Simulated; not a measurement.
# FeS2 (Marcasite): how G0W0 depends on its starting point, part 2 of 2

One-shot GW is not self-consistent; how far does the start matter for FeS2 (Marcasite)?

G0W0 on several functionals, plane waves, PAW. Known limits of the many-body steps: not at the basis limit; no spin polarisation; d states lean on the start; coarse k mesh.

So far. Step 2 (G0W0 on LDA): The gap on the mesh goes from 0.74 eV to 0.79 eV, a correction of +0.05 eV, though a band edge has moved to another state.

In doubt: one-shot GW on d or f shells is unsure, so the values of those runs are not to be relied on; masses and optical values from hybrid runs of this build are listed as unsure (step 4), which bears on the screening that GW takes from such a start.

## 3. G0W0 on PBE

The same correction from a different start measures what one shot leaves open.

This step: G0W0 on PBE, plane waves, PAW.

input.yaml reads:

```yaml
crystal:
  lattice:
    - [4.4446, 0.0, 0.0]
    - [0.0, 5.4246, 0.0]
    - [0.0, 0.0, 3.3864]
  atoms:
    - { symbol: Fe, position: [0.0, 0.0, 0.0] }
    - { symbol: Fe, position: [0.5, 0.5, 0.5] }
    - { symbol: S, position: [0.2004, 0.3787, 0.0] }
    - { symbol: S, position: [0.7996, 0.6213, 0.0] }
    - { symbol: S, position: [0.7004, 0.1213, 0.5] }
    - { symbol: S, position: [0.2996, 0.8787, 0.5] }
kpoints:
  mp_grid: { grid: [4, 4, 4] }
hamiltonian:
  xc: pbe
scf:
  occupations: { method: fixed }
gw:
  n_empty_bands: 243
  ecut_chi: 120
  qp_bands: [v2, c2]
  qp_kpoints: band_edges
  screening: { model: contour_deformation }
```

Run with:

```bash
> dft run input.yaml --threads 3 --pin off --max-ram 92160MiB --backend cuda --events-out ev --progress --plain --runs-dir out --devices 1 --max-vram 13GiB
```

Numbers of over 12 decimals in the logs are rounded to 6 here.

What it wrote:

```text
GPUs: using 1 of 1 available (devices: 1).
[...]
GPU FFT provider: cuFFT
GPU libraries: cuBLAS 13.8.2, cuFFT 12.4.0, cuSOLVER 12.3.4
Crystal: 6 atoms, lattice volume = 81.647 Å³
Basis set: ecut = 420 eV, 1607 PW (Γ)
Bands: 34, of which v1, the nominal top of the filled ones, is band 28 counted from 1 (27 counted from 0)
Symmetry: 8 space group operations
[...]
k-points: 27 of 64
[...]
GPU buffer pool allocated for 28800 grid points (all kernels)
[...]
SCF iter   1: F=—  HF=-12572.392679 eV  |F-HF|=—  |Δ(HF+E_count)|=         —  Δρ=5.94e-3  dr2=8.93e-3  ethr=1.77e-3  ⟨swp⟩=4.8  Hψ=3294  notcnv=0  defer=95
[...]
SCF iter   8: F=-12572.389823 eV  HF=-12572.389824 eV  |F-HF|=1.53e-8  |Δ(HF+E_count)|=   2.98e-9  Δρ=5.21e-6  dr2=2.09e-8  ethr=1.79e-10  ⟨swp⟩=7.3  Hψ=3002  notcnv=0
SCF 1 converged in 8 iterations: F = -12572.389823 eV  dr2 = 2.09e-8
[...]
NSCF: frozen V_eff on 27 k-points, pencils in batches of 32, up to order 136
[...]
NSCF: frozen V_eff on 27 k-points
G₀W₀ screening: q 1/27
[... further progress lines ...]
SCF converged after 8 iterations
Free energy (F): -12572.389823 eV
[...]
Internal energy: -12572.389823 eV  (E = F + TS)
E sigma→0 (E₀):  -12572.389823 eV
Fermi energy:    12.475296 eV
[...]
--- Band table (eV; the first three rows and the last of 27) ---
  k-point 0: bands = [... 24 lower, 11.5330, 11.7610, 11.7988, 11.9841, 13.7284, 13.9242, 15.2868, 15.5766, ... 2 higher]
  k-point 1: bands = [... 24 lower, 11.5635, 11.5719, 12.3233, 12.4335, 14.0615, 14.1635, 14.2037, 14.9657, ... 2 higher]
  k-point 2: bands = [... 24 lower, 11.5951, 11.5951, 12.1182, 12.1182, 13.9590, 13.9590, 14.1581, 14.1581, ... 2 higher]
  k-point 26: bands = [... 24 lower, 11.8958, 11.8958, 12.1639, 12.1639, 14.1780, 14.1780, 14.5464, 14.5464, ... 2 higher]
[...]
0    27     11.7988   -33.7970     5.1707   -29.3383  0.6386    12.4948    12.5108  root
     0    28     11.9841   -30.6315     2.9482   -28.3790  0.6618    12.6693    12.6798  root
     0    29     13.7284   -11.6223    -3.7381   -15.5217  0.7527    13.8901    13.8897  root
     0    30     13.9242   -25.6471    -3.7120   -30.2447  0.6693    14.8353    14.8097  root
     1    27     12.3233   -33.4380     5.2311   -28.8273  0.6557    12.9338    12.9438  root
     1    28     12.4335   -33.5090     5.5453   -28.5432  0.6575    13.0040    13.0130  root
     1    29     14.0615   -23.9823    -4.2799   -29.0941  0.6716    14.9177    14.8934  root
     1    30     14.1635   -21.7924    -4.3899   -26.9086  0.6793    14.9084    14.8899  root
[...]
26    27     12.1639   -36.1849     6.7226   -30.1514  0.6334    12.8368    12.8531  root
    26    28     12.1639   -36.1849     6.7226   -30.1514  0.6334    12.8368    12.8531  root
    26    29     14.1780   -15.4124    -3.7270   -19.5476  0.7249    14.5900    14.5862  root
    26    30     14.1780   -15.4124    -3.7270   -19.5476  0.7249    14.5900    14.5862  root
```

Wall time 33 s (1 × NVIDIA H100 80GB HBM3 (shared by 6 runs) with 3 threads of AMD EPYC 7R13 (Zen 3), shared host); peak memory 1.5 GiB; 55 s of CPU time.

This step gave:

- bands summed: 271
- RPA ε∞ on this mesh (eigenvalues): 18.76, 19.77, 20.94
- plane waves in the screening matrix: 225
- q-points in the mesh: 64
- G0W0 gap on the mesh: 0.8479 eV
- k of the valence top: 0.25, 0, 0.25
- k of the conduction bottom: 0, 0, 0
- starting gap on the mesh: 0.8874 eV
- Z at the valence top: 0.6617
- Z at the conduction bottom: 0.7527
- least direct G0W0 gap on the computed points: 1.210 eV

Against the run with 4×4×4 mesh, 243 empty bands, screening to 120 eV on LDA, the gap moves by +0.06 eV, while the start moved by +0.15 eV.

## 4. G0W0 on HSE06

This step: G0W0 on HSE06, plane waves, PAW.

Edit input.yaml of step 3 so:

```diff
@@ -15,3 +15,3 @@
 hamiltonian:
-  xc: pbe
+  xc: hse06
 scf:
```

What it wrote:

```text
GPUs: using 1 of 1 available (devices: 1).
[...]
davidson cushion auto → on  (no smearing: the cushion is to keep the highest requested band from converging to the state above it; pin scf.eigensolver.cushion to override)
[...]
GPU FFT provider: cuFFT
GPU libraries: cuBLAS 13.8.2, cuFFT 12.4.0, cuSOLVER 12.3.4
Crystal: 6 atoms, lattice volume = 81.647 Å³
Basis set: ecut = 420 eV, 1607 PW (Γ)
[...]
1    29     14.3179   -16.4988    -3.1552   -20.1257  0.7737    14.7913    14.7896  root
     1    30     14.8078   -18.1223    -4.4755   -23.0247  0.7550    15.2365    15.2346  root
[...]
26    27     10.6170   -31.8514     4.9733   -28.0887  0.7198    11.8074    11.8276  root
    26    28     10.6170   -31.8514     4.9733   -28.0887  0.7198    11.8074    11.8276  root
    26    29     14.5058   -13.1761    -3.8007   -17.2448  0.7854    14.7744    14.7738  root
    26    30     14.5058   -13.1761    -3.8007   -17.2448  0.7854    14.7744    14.7738  root
[key lines of the parts left out:]
Free energy (F): -12570.660674 eV
Fermi energy:    11.508233 eV
```

Run time: 90 s. Hardware: 1 × NVIDIA H100 80GB HBM3 (shared by 6 runs) with 3 threads; peak memory 1.9 GiB; 86 s of CPU time.

This step gave:

```yaml
bands_summed: 271
rpa_eps_infinity_on_this_mesh_eigenvalues: 7.909, 8.926, 9.662
plane_waves_in_the_screening_matrix: 225
g0w0_gap_on_the_mesh: 1.787 eV
k_of_the_valence_top: 0, 0, 0
k_of_the_conduction_bottom: 0, 0.25, 0
starting_gap_on_the_mesh: 2.413 eV
least_direct_g0w0_gap_on_the_computed_points: 1.807 eV
```

Against the run with 4×4×4 mesh, 243 empty bands, screening to 120 eV on PBE, the gap moves by +0.94 eV, while the start moved by +1.53 eV.

## 5. The starts together

All on the 4×4×4 mesh with 243 empty bands and screening to 120 eV. Times are wall times on 1 × NVIDIA H100 80GB HBM3 (shared by 6 runs) with 3 threads of AMD EPYC 7R13 (Zen 3), shared host, good to a factor of about two.

| start | starting gap (eV) | shift (eV) | G0W0 gap (eV) | RPA ε∞ (harmonic mean) | Z (valence, conduction) | time |
| --- | --- | --- | --- | --- | --- | --- |
| LDA | 0.74 | +0.05 | 0.79 | 21.71 | 0.66, 0.75 | 45 s |
| PBE | 0.89 | −0.04 | 0.85 | 19.78 | 0.66, 0.75 | 33 s |
| HSE06 | 2.41 | −0.63 | 1.79 | 8.77 | 0.72, 0.79 | 90 s |

The parts of the quasiparticle energy at the two band edges (eV; QP = start + Σx + Σc − Vxc):

| run | edge | start | Σx | Σc | Vxc | Z | QP |
| --- | --- | --- | --- | --- | --- | --- | --- |
| LDA | valence top | 12.24 | -32.88 | 5.15 | -28.47 | 0.66 | 12.98 |
| LDA | conduction bottom | 13.45 | -11.65 | -3.81 | -15.78 | 0.75 | 13.77 |
| PBE | valence top | 12.47 | -33.14 | 5.39 | -28.32 | 0.66 | 13.04 |
| PBE | conduction bottom | 13.73 | -11.62 | -3.74 | -15.52 | 0.75 | 13.89 |
| HSE06 | valence top | 11.11 | -33.06 | 4.37 | -29.93 | 0.72 | 12.35 |
| HSE06 | conduction bottom | 13.92 | -12.50 | -3.65 | -16.37 | 0.79 | 14.14 |

For a hybrid start, Vxc holds its share of exact exchange. Where G0W0 reorders the edges (LDA, PBE and HSE06), the two states listed lie further apart at the start than the starting gap.

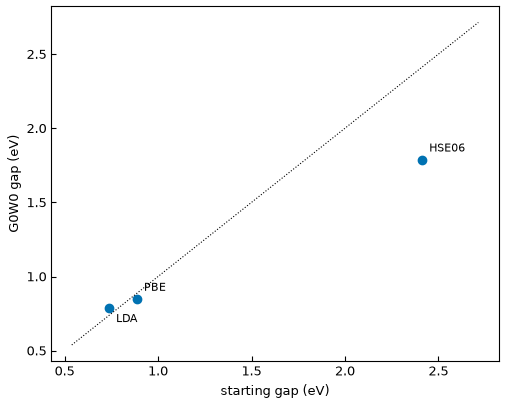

G0W0 gap against starting gap; on the dotted line the correction would vanish.

## 6. Summary of results

```yaml
g0w0_lda: 0.79 eV (start 0.74 eV)
g0w0_pbe: 0.85 eV (start 0.89 eV)
g0w0_hse06: 1.79 eV (start 2.41 eV)
known_limits: not at the basis limit; no spin polarisation; d states lean on the start; coarse k mesh
```

In words: The starting gaps span 1.68 eV and the G0W0 gaps 1.00 eV. Between LDA and HSE06, 1.00 eV of the 1.68 eV survives, 60 %. HSE06 screens less than LDA (ε∞ 8.77 against 21.71). Of the 1.00 eV by which its G0W0 gap is higher, the correlation part gives +0.94 eV, and exchange with the one-particle terms, which follow the orbitals, +0.06 eV. On HSE06 the correction is negative: that start lies above its own G0W0 value. The smallest correction, −0.04 eV, is on PBE, the start nearest to reproducing itself, though another is as near within the errors. Bands and cutoff are finite, so the gap is not at the basis limit. The miss can reach some tenths of an eV and take either sign; the mesh is an error of its own. The 4×4×4 mesh is coarse for this cell (its supercell is 14 Å along the shortest edge). The RPA ε∞ on it, from the LDA start, is 21.04, 21.39 and 22.77; such meshes misread the long-range screening, most where the gap is narrow. The runs have no spin polarisation. For a closed low-spin shell that is the natural state; where a d or f shell is open it is a constraint, and the gap is then not the crystal's own. With d states at the gap, one-shot GW leans hard on its start.

[Paths, hosts, dates, memory and timing lines, banners, echoed tables and standing remarks are left out of the program output.]

[Logs are printed without paths, hosts, clocks, repeated set-up lines and the standing remarks that a program may print on its own settings, such as how far it seeks lower states.]

[Runs of the session that timed out or met a known fault of the program may be left out.]

[Cells called generated may have been cut or substituted from an entry of the Crystallography Open Database or the Materials Project.]

[Hosts, paths, dates, database ids (printed as entryN), source tags and the programs' standing remarks are cut or masked in the printed files.]
